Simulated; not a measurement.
# SnF4: inputs that go wrong

2 inputs were typed for SnF4. Each is run as it stands; the log then has to tell whether the result can be used.

Computed with an electronic-structure code, Gaussian basis. Level: the settings change from run to run.

1 further run of the same task is left out (set aside as unsound or not needed).

## (1) The molecule

The structure was relaxed beforehand with r2SCAN-D4/def2-SVP. Sn takes a core potential in def2 sets; no spin-orbit term is included.

5 atoms, charge 0, spin multiplicity 1.

Atoms are counted from 1 here; the program's logs count them from 0.

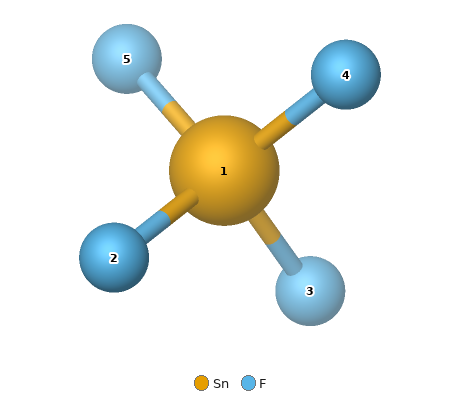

The structure; tin amber, fluorine blue; atoms are numbered from 1 in the order of the file.

Geometry (Å):

```
Sn    0.0000    0.0001    0.0001
F     0.0106   -0.0186    1.9077
F     1.7949    0.0109   -0.6461
F    -0.9065    1.5614   -0.6163
F    -0.8991   -1.5538   -0.6454
```

## (2) Input 1

File in.yaml:

```yaml
crystal:
  periodic: [false, false, false]
  atoms:
    - {symbol: Sn, position_ang: [0.000004, 0.000062, 0.000077]}
    - {symbol: F, position_ang: [0.010590, -0.018553, 1.907683]}
    - {symbol: F, position_ang: [1.794946, 0.010873, -0.646084]}
    - {symbol: F, position_ang: [-0.906486, 1.561417, -0.616252]}
    - {symbol: F, position_ang: [-0.899054, -1.553808, -0.645423]}
basis:
  gaussian: {orbitals: def2-mTZVPP, nuclear_model: gaussian}
total_charge: -1
magnetization: {spin_polarized: true, initial_magnetization: 1}
hamiltonian: {xc: {name: wB97M-V}, dispersion: rvv10}
```

Launch:

```
> dft run in.yaml --threads 4 --pin off --events-out ev --progress --plain --max-ram 3916MiB
```

Output:

```text
Error: invalid value for `hamiltonian.dispersion`: this functional's text states its nonlocal part
```

Run time: 0.1 s. Hardware: 4 threads of Intel Xeon at 2.50GHz, shared host.

Diagnosis: The program refused the input. The dispersion term doesn't go with the functional. It also asks for charge -1 and multiplicity 2, another species or state than the molecule above. Fix: leave the dispersion key out, since this functional holds its own nonlocal correlation, and set charge and spin to those of the species named.

## (3) Input 2

File in.yaml:

```yaml
crystal:
  periodic: [false, false, false]
  atoms:
    - {symbol: Sn, position_ang: [0.006613, -0.081285, 0.010994]}
    - {symbol: F, position_ang: [-0.158916, 0.021172, 1.694930]}
    - {symbol: F, position_ang: [1.738586, 0.198447, -0.720439]}
    - {symbol: F, position_ang: [-1.044444, 1.486089, -0.913234]}
    - {symbol: F, position_ang: [-0.844433, -1.761851, -0.595802]}
basis:
  gaussian: {orbitals: def2-mTZVP}
hamiltonian: {xc: {name: wB97M-V}}
accuracy: high
scf: {omitted_lower_state_checks: [starts]}
relax: {f_tol: 0.001, max_steps: 1}
output: {forces: true}
```

Launched as before.

Output:

```text
Functional definition: wB97M-V
  name "wB97M-V"
  cite "Mardirossian & Head-Gordon, J. Chem. Phys. 144, 214110 (2016) doi:10.1063/1.4952647"
  cite "Becke, J. Chem. Phys. 107, 8554 (1997) doi:10.1063/1.475007"
  cite "Vydrov & Van Voorhis, J. Chem. Phys. 133, 244103 (2010) doi:10.1063/1.3521275"
  # Of w^i u^j: cxij and so on, Table III.
  parameter omega = 0.3/bohr
  parameter cx = 0.15
  parameter cx01 = 1.007
  parameter cx10 = 0.259
  parameter css00 = 0.443
  parameter css04 = -1.437
  parameter css10 = -4.535
  parameter css20 = -3.390
  parameter css43 = 4.278
  parameter cos00 = 1.000
  parameter cos10 = 1.358
  parameter cos20 = 2.924
  parameter cos21 = -8.812
  parameter cos60 = -1.390
  parameter cos61 = 9.142
  parameter b = 6.0
  parameter c = 0.01
  gx(w, u) = 1 - cx + cx01*u + cx10*w
  gss(w, u) = css00 + css04*u^4 + css10*w + css20*w^2 + css43*w^4*u^3
  gos(w, u) = cos00 + cos10*w + (cos20 + cos21*u)*w^2 + (cos60 + cos61*u)*w^6
  exchange = spin_sum(e_x_unif_sr(omega)*gx(b97_w, b97_u_x)) + cx*exact_x_sr(omega) + exact_x_lr(omega)
  correlation = spin_sum(e_c_pw_mod_same_spin*gss(b97_w, b97_u_same))
      + integral(e_c_pw_mod_opposite_spin*gos(b97_w_opposite, b97_u_opposite)) + vv10(b, c)
these checks for a lower state are left out or cut short: starts
2276 factors; integrals over basis functions are off by at most 2.2e-9 eV
413 factors; integrals over basis functions are off by at most 9.0e-10 eV
mean field evaluation 1: about -16694.7425 eV, gradient 6.5e1 eV
mean field evaluation 2: about -16691.4351 eV, gradient 8.7e1 eV
mean field evaluation 4: about -16701.2183 eV, gradient 2.8e0 eV
mean field evaluation 8: about -16701.2867 eV, gradient 1.8e-1 eV
mean field evaluation 16: about -16701.2868 eV, gradient 2.0e-4 eV
mean field -16701.28677414 eV, -613.7609684110 hartree, gradient 8.7e-8 eV, S^2 0.000000; 0 other end points of the search recorded, 0 dependent functions left out
the calculation of the forces begins
reference -16701.28678093 eV, -613.7609686603 hartree; 29, 29 occupied and 83, 83 virtual orbitals, 2276 factors
relax step   1: F+E_penalty+E_count = -16701.28677414 eV  Δ(F+E_penalty+E_count) = +0.000e0 eV  max|allowed force component| = 1.123e1 eV/Å  Δτ_max = 0.0000 Å  (35 SCF iters, accepted)
Error: geometry relaxation did not converge after 1 steps: max|allowed force component| = 1.12e1 eV/Å (threshold 1.0e-3). Raise `relax.max_steps` over both its present limit and 1, loosen `relax.f_tol`, or start from a geometry closer to equilibrium. Where this run's directory can be resumed (`checkpoint.write`), a resume goes on for up to `relax.max_steps` more
```

It took 48 s on 4 threads of Intel Xeon at 2.50GHz, shared host; peak memory 0.78 GiB.

**Diagnosis.** The run did not converge. The relaxation is allowed too few steps for its threshold. The start was also shaken off the relaxed geometry, so there is far to go. Cure: raise relax.max_steps.

## (4) Summary

```csv
input,level,ended,cause,time
1,wB97M-V/def2-mTZVPP,refused,the dispersion term doesn't go with the functional,0.1 s
2,wB97M-V/def2-mTZVP,not converged,the relaxation is allowed too few steps for its threshold,48 s
```

1 refused, 1 not converged. A refusal costs next to no computing time.
